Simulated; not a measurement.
## Ti₃N₄F: single-point calculation (part 1 of 2)

Ti₃N₄F (slab, 8 atoms in the cell), computed with DFT PBE, scalar-relativistic, plane waves, PAW, PAW set soft_1, spin-polarised.

The structure derives from an entry of the Crystallography Open Database. Figures and captions count atoms from 1; the log counts them from 0 in places.

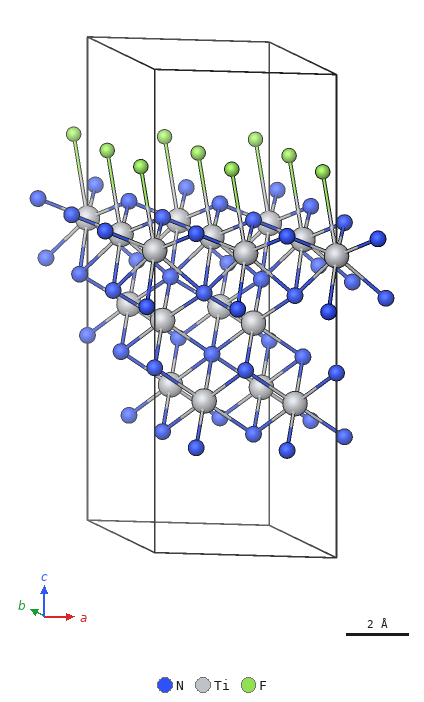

Figure 1. The structure (ball-and-stick view of the 2 × 2 repeat of the cell, with the vacuum cut short, seen slightly off an axis; bonded neighbours outside the cell are drawn too). An atom can appear more than once, as a periodic image.

**Input file**
```yaml
crystal:
  lattice:
    - [3.0028555067, 0.0, 0.0]
    - [-1.5014277534, 2.6005491527, 0.0]
    - [0.0, 0.0, 24.1233847574]
  atoms:
    - { symbol: "N", position: [0.3333333333, 0.6666666667, 0.1658142106] }
    - { symbol: Ti, position: [0.6666666667, 0.3333333333, 0.2166325613] }
    - { symbol: "N", position: [0.0, 0.0, 0.267450912] }
    - { symbol: Ti, position: [0.3333333333, 0.6666666667, 0.3190139883] }
    - { symbol: "N", position: [0.6666666667, 0.3333333333, 0.3654787997] }
    - { symbol: Ti, position: [0.0, 0.0, 0.4290633806] }
    - { symbol: "N", position: [0.3333333333, 0.6666666667, 0.4611038156] }
    - { symbol: F, position: [0.8888888889, 0.1111111111, 0.5419382433], spin: 1.0 }
basis:
  ecutwfc: 420
kpoints:
  mp_grid: { grid: [9, 9, 1] }
hamiltonian:
  xc: pbe
  pseudopotentials: { kind: paw, paw: { folder: soft_1 } }
scf:
  occupations: { method: gaussian, width: 0.1 }
output:
  forces: true
  eigenvalues: true
  populations: true
  write_density: true
  write_potential: true
  elf: true
  volumetric_format: npy
magnetization:
  spin_polarized: true
efield:
  axis: 3
  dipole_correction: true
  ramp_width: 0.04
```

Launched with:
```bash
dft run input.yaml --threads 2 --pin off --max-ram 6144MiB --backend cpu --events-out ev --progress --plain --runs-dir out
```

**What the program printed**
```
Engine: dft, x86_64-unknown-linux-gnu
Pseudopotentials: kind: paw
Pseudopotential: N, paw, valence charge 5, recommended cutoff 420 eV (normal), [file]
Pseudopotential: Ti, paw, valence charge 12, recommended cutoff 420 eV (normal), [file]
Pseudopotential: F, paw, valence charge 7, recommended cutoff 420 eV (normal), [file]
Functional definition: PBE
  parameter kappa = 0.804
  parameter beta = 0.06672455060314922
  exchange = pbe_x(kappa = kappa, mu = beta*pi^2/3)
  correlation = pbe_c(beta = beta)
Crystal: 8 atoms, lattice volume = 188.381 Å³
Basis set: ecut = 420 eV, 3549 PW (Γ), exchange–correlation on 48×48×324 points (8 copies of the dense FFT grid, shifted against one another)
Bands: 40, of which v1, the nominal top of the filled ones, is band 32 counted from 1 (31 counted from 0)
Symmetry: 2 space group operations
k-points: 25 of 81 (time reversal used)
Non-local potential: N, projectors of the file, l = 0: 2, l = 1: 2, l = 2: 1
Non-local potential: Ti, projectors of the file, l = 0: 3, l = 1: 2, l = 2: 3, l = 3: 1
Non-local potential: F, projectors of the file, l = 0: 2, l = 1: 2, l = 2: 1
PAW form: soft (Blöchl's): semilocal exchange-correlation on the pseudo side does not see the compensation charge
PAW one-centre angular grid: N, 110 points (default); XC on 64 Gauss nodes
PAW one-centre angular grid: Ti, 590 points (default); XC on 64 Gauss nodes
PAW one-centre angular grid: F, 110 points (default); XC on 64 Gauss nodes
Initial density: superposition of atomic densities (neutral atoms: chi_scale 0, normalization atom)
Starting moments: Σ|m| = 1 μB on 1 of 8 sites
Initial wavefunctions: pseudopotential atomic-orbital guess
Functional: x = pbe(κ = 0.804, μ = 0.2195149727645171), c = pbe(β = 0.06672455060314922)
SCF iter   1: F=—  HF=-9856.788494 eV  |F-HF|=—  |Δ(HF+E_count)|=         —  Δρ=7.17e-2 (↑7.17e-2 ↓7.13e-2)  dr2=5.63e1  dr2_m=5.75e-2  M=1.000 μB ∫|m|=1.015 μB  β_m=1.00  ethr=3.10e-3  p=-0.000 e·Å  D=-2.84e-6 V/Å  ΔV_dip=0.00 eV  dr2_dipole=1.05e0  V_vac-E_F(+/−)=10.41/10.41 eV  ⟨swp⟩=8.0  Hψ=9848  notcnv=0
Mixer restart at iter 1: flushing history
efield: sawtooth ramp at fractional position 0.8339 (placed from the atoms, in the widest stretch of the axis that holds none; the zero of the levels goes with the place), width 0.0400; the density the first Hamiltonian is built on has a dipole p = -0.000 e·Å; the dipole correction subtracts the counter field D = -2.84e-6 V/Å, which shifts the + side's vacuum level by +0.00 eV against the − side's; the planar-averaged density in the ramp window peaks in size at 3.2e-6 e/Å³
preconditioner: auto → LDOS  [metal: Δε(μ)=0.042 eV  Ē_g=10.147 eV  σ=0.100 eV  W_gap=0.23  n_scr=16 (ndim 8)  ℏωp=16.9 eV  f_vac=0.526  D(μ)=4.17/eV (n_scr^D=14)]
spin=Collinear: LDOS preconditioning applied to the charge; magnetization (m = ρ↑ − ρ↓) channel mixes plain (no charge-response kernel on spin).
SCF iter   2: F=—  HF=-9872.544656 eV  |F-HF|=—  |Δ(HF+E_count)|=    1.58e1  Δρ=1.28e-1 (↑1.28e-1 ↓1.27e-1)  dr2=8.84e2  dr2_m=2.43e-2  M=0.882 μB ∫|m|=0.948 μB  β_m=0.15  ethr=3.10e-3  p=0.255 e·Å  D=2.45e-1 V/Å  ΔV_dip=-5.90 eV  dr2_dipole=1.86e2  V_vac-E_F(+/−)=10.26/16.17 eV  ⟨swp⟩=5.0  Hψ=6061  notcnv=0  defer=86  recentre
density mixer auto → msr1: a metal under ldos (density of states about μ 1.58 of a free-electron gas's, 16 screened modes)
SCF iter   3: F=—  HF=-9851.142372 eV  |F-HF|=—  |Δ(HF+E_count)|=    2.14e1  Δρ=4.67e-2 (↑4.67e-2 ↓4.63e-2)  dr2=2.54e1  dr2_m=3.70e-2  M=1.000 μB ∫|m|=1.020 μB  β_m=0.19  ethr=3.10e-3  p=-0.037 e·Å  D=-3.60e-2 V/Å  ΔV_dip=0.87 eV  dr2_dipole=7.23e-1  V_vac-E_F(+/−)=10.43/9.56 eV  ⟨swp⟩=4.2  Hψ=5579  notcnv=0  defer=128
SCF iter   4: F=—  HF=-9847.532728 eV  |F-HF|=—  |Δ(HF+E_count)|=    3.61e0  Δρ=1.57e-2 (↑1.57e-2 ↓1.54e-2)  dr2=4.02e0  dr2_m=1.69e-2  M=1.000 μB ∫|m|=1.051 μB  β_m=0.23  ethr=3.10e-3  p=-0.096 e·Å  D=-9.24e-2 V/Å  ΔV_dip=2.23 eV  dr2_dipole=8.50e-1  V_vac-E_F(+/−)=10.51/8.29 eV  ⟨swp⟩=3.3  Hψ=4424  notcnv=0  defer=95
SCF iter   5: F=—  HF=-9847.330742 eV  |F-HF|=—  |Δ(HF+E_count)|=   2.02e-1  Δρ=1.03e-2 (↑1.03e-2 ↓1.01e-2)  dr2=7.53e-1  dr2_m=1.33e-2  M=0.960 μB ∫|m|=1.033 μB  β_m=0.38  ethr=3.10e-3  p=-0.094 e·Å  D=-8.99e-2 V/Å  ΔV_dip=2.17 eV  dr2_dipole=9.94e-2  V_vac-E_F(+/−)=10.48/8.31 eV  ⟨swp⟩=2.1  Hψ=2774  notcnv=0  defer=91
SCF iter   6: F=—  HF=-9847.504243 eV  |F-HF|=—  |Δ(HF+E_count)|=   1.74e-1  Δρ=1.23e-2 (↑1.18e-2 ↓1.23e-2)  dr2=1.96e0  dr2_m=1.56e-2  M=0.827 μB ∫|m|=0.968 μB  β_m=0.35  ethr=1.20e-3  p=-0.084 e·Å  D=-8.06e-2 V/Å  ΔV_dip=1.94 eV  dr2_dipole=9.07e-2  V_vac-E_F(+/−)=10.22/8.28 eV  ⟨swp⟩=4.0  Hψ=5208  notcnv=0  defer=117  recentre
SCF iter   7: F=—  HF=-9847.267937 eV  |F-HF|=—  |Δ(HF+E_count)|=   2.36e-1  Δρ=4.58e-3 (↑4.44e-3 ↓4.58e-3)  dr2=1.33e-1  dr2_m=7.85e-3  M=0.901 μB ∫|m|=1.025 μB  β_m=0.51  ethr=1.20e-3  p=-0.091 e·Å  D=-8.74e-2 V/Å  ΔV_dip=2.11 eV  dr2_dipole=5.78e-5  V_vac-E_F(+/−)=10.32/8.22 eV  ⟨swp⟩=3.1  Hψ=3223  notcnv=0  defer=112
SCF iter   8: F=—  HF=-9847.272956 eV  |F-HF|=—  |Δ(HF+E_count)|=         —  Δρ=3.27e-3 (↑2.57e-3 ↓3.27e-3)  dr2=7.15e-2  dr2_m=5.06e-3  M=0.909 μB ∫|m|=1.058 μB  β_m=0.51  ethr=2.11e-4  p=-0.095 e·Å  D=-9.08e-2 V/Å  ΔV_dip=2.19 eV  dr2_dipole=8.52e-4  V_vac-E_F(+/−)=10.22/8.03 eV  ⟨swp⟩=2.2  Hψ=3420  notcnv=0  defer=93
SCF iter   9: F=—  HF=-9847.277835 eV  |F-HF|=—  |Δ(HF+E_count)|=   4.88e-3  Δρ=1.95e-3 (↑1.42e-3 ↓1.95e-3)  dr2=1.76e-2  dr2_m=2.07e-3  M=0.908 μB ∫|m|=1.062 μB  β_m=0.76  ethr=1.13e-4  p=-0.095 e·Å  D=-9.10e-2 V/Å  ΔV_dip=2.20 eV  dr2_dipole=1.49e-3  V_vac-E_F(+/−)=10.20/8.01 eV  ⟨swp⟩=1.6  Hψ=2106  notcnv=0  defer=90
SCF iter  10: F=—  HF=-9847.279160 eV  |F-HF|=—  |Δ(HF+E_count)|=   1.33e-3  Δρ=8.27e-4 (↑5.06e-4 ↓8.27e-4)  dr2=9.81e-3  dr2_m=3.53e-4  M=0.913 μB ∫|m|=1.075 μB  β_m=0.83  ethr=2.80e-5  p=-0.094 e·Å  D=-8.98e-2 V/Å  ΔV_dip=2.17 eV  dr2_dipole=3.32e-3  V_vac-E_F(+/−)=10.20/8.03 eV  ⟨swp⟩=2.2  Hψ=3429  notcnv=0  defer=90
SCF iter  11: F=—  HF=-9847.279314 eV  |F-HF|=—  |Δ(HF+E_count)|=   1.54e-4  Δρ=4.78e-4 (↑2.72e-4 ↓4.78e-4)  dr2=3.44e-3  dr2_m=8.08e-5  M=0.903 μB ∫|m|=1.075 μB  β_m=0.89  ethr=1.56e-5  p=-0.091 e·Å  D=-8.76e-2 V/Å  ΔV_dip=2.11 eV  dr2_dipole=1.73e-4  V_vac-E_F(+/−)=10.16/8.05 eV  ⟨swp⟩=2.0  Hψ=2335  notcnv=0  defer=90
SCF iter  12: F=—  HF=-9847.279300 eV  |F-HF|=—  |Δ(HF+E_count)|=   1.43e-5  Δρ=3.02e-4 (↑2.27e-4 ↓3.02e-4)  dr2=1.13e-3  dr2_m=2.97e-5  M=0.900 μB ∫|m|=1.075 μB  β_m=0.94  ethr=5.46e-6  p=-0.091 e·Å  D=-8.70e-2 V/Å  ΔV_dip=2.10 eV  dr2_dipole=4.80e-6  V_vac-E_F(+/−)=10.14/8.04 eV  ⟨swp⟩=2.0  Hψ=2650  notcnv=0  defer=90
SCF iter  13: F=—  HF=-9847.279268 eV  |F-HF|=—  |Δ(HF+E_count)|=   3.21e-5  Δρ=1.56e-4 (↑8.33e-5 ↓1.56e-4)  dr2=1.13e-4  dr2_m=1.08e-5  M=0.900 μB ∫|m|=1.075 μB  β_m=0.97  ethr=1.80e-6  p=-0.091 e·Å  D=-8.71e-2 V/Å  ΔV_dip=2.10 eV  dr2_dipole=3.30e-5  V_vac-E_F(+/−)=10.13/8.02 eV  ⟨swp⟩=2.1  Hψ=2859  notcnv=0  defer=90
SCF iter  14: F=—  HF=-9847.279272 eV  |F-HF|=—  |Δ(HF+E_count)|=   3.78e-6  Δρ=1.04e-4 (↑8.02e-5 ↓1.04e-4)  dr2=6.42e-5  dr2_m=2.50e-6  M=0.899 μB ∫|m|=1.075 μB  β_m=0.84  ethr=1.79e-7  p=-0.091 e·Å  D=-8.70e-2 V/Å  ΔV_dip=2.10 eV  dr2_dipole=1.80e-8  V_vac-E_F(+/−)=10.12/8.02 eV  ⟨swp⟩=3.1  Hψ=3651  notcnv=0  defer=90
SCF iter  15: F=—  HF=-9847.279282 eV  |F-HF|=—  |Δ(HF+E_count)|=   1.04e-5  Δρ=7.94e-5 (↑4.06e-5 ↓7.94e-5)  dr2=4.76e-5  dr2_m=2.78e-6  M=0.898 μB ∫|m|=1.074 μB  β_m=0.81  ethr=1.02e-7  p=-0.091 e·Å  D=-8.70e-2 V/Å  ΔV_dip=2.10 eV  dr2_dipole=1.51e-5  V_vac-E_F(+/−)=10.12/8.02 eV  ⟨swp⟩=2.6  Hψ=3317  notcnv=0  defer=90
SCF iter  16: F=—  HF=-9847.279282 eV  |F-HF|=—  |Δ(HF+E_count)|=   2.67e-7  Δρ=6.56e-5 (↑2.69e-5 ↓6.56e-5)  dr2=1.33e-5  dr2_m=1.90e-6  M=0.898 μB ∫|m|=1.074 μB  β_m=0.84  ethr=7.56e-8  p=-0.091 e·Å  D=-8.71e-2 V/Å  ΔV_dip=2.10 eV  dr2_dipole=2.07e-6  V_vac-E_F(+/−)=10.12/8.02 eV  ⟨swp⟩=2.1  Hψ=2446  notcnv=0  defer=90
SCF iter  17: F=—  HF=-9847.279285 eV  |F-HF|=—  |Δ(HF+E_count)|=   3.13e-6  Δρ=4.03e-5 (↑2.21e-5 ↓4.03e-5)  dr2=4.54e-6  dr2_m=7.01e-7  M=0.899 μB ∫|m|=1.074 μB  β_m=0.79  ethr=2.11e-8  p=-0.091 e·Å  D=-8.72e-2 V/Å  ΔV_dip=2.10 eV  dr2_dipole=8.30e-8  V_vac-E_F(+/−)=10.13/8.02 eV  ⟨swp⟩=2.8  Hψ=3233  notcnv=0  defer=90
SCF iter  18: F=—  HF=-9847.279287 eV  |F-HF|=—  |Δ(HF+E_count)|=   1.59e-6  Δρ=2.02e-5 (↑5.69e-6 ↓2.02e-5)  dr2=6.17e-7  dr2_m=2.11e-7  M=0.898 μB ∫|m|=1.074 μB  β_m=0.87  ethr=7.21e-9  p=-0.091 e·Å  D=-8.72e-2 V/Å  ΔV_dip=2.10 eV  dr2_dipole=1.31e-7  V_vac-E_F(+/−)=10.13/8.02 eV  ⟨swp⟩=2.8  Hψ=3423  notcnv=0  defer=90
SCF iter  19: F=—  HF=-9847.279287 eV  |F-HF|=—  |Δ(HF+E_count)|=   2.80e-7  Δρ=1.13e-5 (↑5.74e-6 ↓1.13e-5)  dr2=8.31e-7  dr2_m=5.31e-8  M=0.898 μB ∫|m|=1.074 μB  β_m=0.88  ethr=9.79e-10  p=-0.091 e·Å  D=-8.72e-2 V/Å  ΔV_dip=2.10 eV  dr2_dipole=2.57e-7  V_vac-E_F(+/−)=10.13/8.02 eV  ⟨swp⟩=3.0  Hψ=3613  notcnv=0  defer=90
SCF iter  20: F=—  HF=-9847.279287 eV  |F-HF|=—  |Δ(HF+E_count)|=   3.95e-8  Δρ=4.01e-6 (↑3.85e-6 ↓4.01e-6)  dr2=1.41e-7  dr2_m=1.07e-8  M=0.898 μB ∫|m|=1.074 μB  β_m=0.86  ethr=9.79e-10  p=-0.091 e·Å  D=-8.72e-2 V/Å  ΔV_dip=2.10 eV  dr2_dipole=1.42e-8  V_vac-E_F(+/−)=10.13/8.02 eV  ⟨swp⟩=2.1  Hψ=2941  notcnv=0  defer=90
SCF iter  21: F=-9847.279287 eV  HF=-9847.279287 eV  |F-HF|=7.54e-9  |Δ(HF+E_count)|=   4.27e-8  Δρ=1.60e-6 (↑1.60e-6 ↓1.47e-6)  dr2=1.37e-8  dr2_m=1.98e-9  M=0.898 μB ∫|m|=1.074 μB  ethr=1.59e-10  p=-0.091 e·Å  D=-8.72e-2 V/Å  ΔV_dip=2.10 eV  dr2_dipole=2.53e-10  V_vac-E_F(+/−)=10.13/8.02 eV  ⟨swp⟩=18.8  Hψ=17567  notcnv=0
SCF 1 converged in 21 iterations: F = -9847.279287 eV  dr2 = 1.37e-8
  greatest PAW one-centre occupation: 0.999 electrons in one spin orbital (limit 2), on the Ti atom at site 3 (counted from 0), in its partial waves of l = 0
```

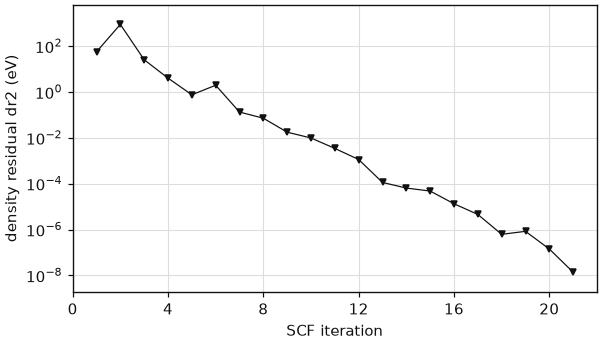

Figure 2. Convergence of the self-consistent field: density residual dr2 against the SCF iteration. The residual falls unevenly and jumps up by a factor of two or more 2 times on the way down.

The PBE single point behind this (8 atoms in its input) took 42 s (wall time) on 2 threads of AMD EPYC 7R43 (Zen 3), with a peak memory of 0.65 GiB. The host was shared with other jobs. The program was a development build.
